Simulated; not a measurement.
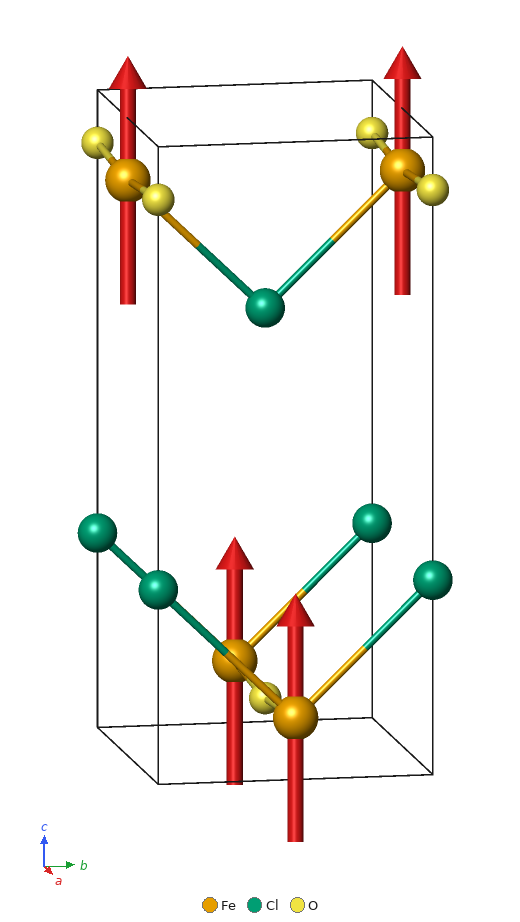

A ball-and-stick rendering, viewed slightly off an axis. The wireframe shows the simulation cell. Arrows are the site magnetic moments above 0.25 μB (those induced on non-metal atoms are left out); longer means larger, and red and blue are up and down (without spin-orbit coupling the axis itself is arbitrary).

This is the lowest state found for FeClO. Method: DFT, PAW plane waves, r2SCAN; a basis cut at 500 eV, the zone sampled with 6×6×3 points, Fermi-Dirac smearing of 0.1 eV, collinear spins.

What order do the moments form, and how large are they?

Answer. Ferromagnetic (within this cell). Site moments: 2 Fe +3.6 μB. The net spin moment of the whole cell is 9.5 μB, including what lies between the atoms and on sites without an arrow.

Where the cell comes from: a structure as deposited in the Crystallography Open Database, scaled to 99.5 % of the listed volume. No relaxation was applied. It was the input of a calculation with the program.

At this level of theory the cell isn't at rest (compressed, at 11 GPa), so its distances can differ from those at equilibrium, the more so the softer the solid, and its magnetic state may change on relaxation.

Timing: the run behind this (6 atoms in its input) needed 4.1 min of wall time on one thread (processor not recorded). The program was a development build.
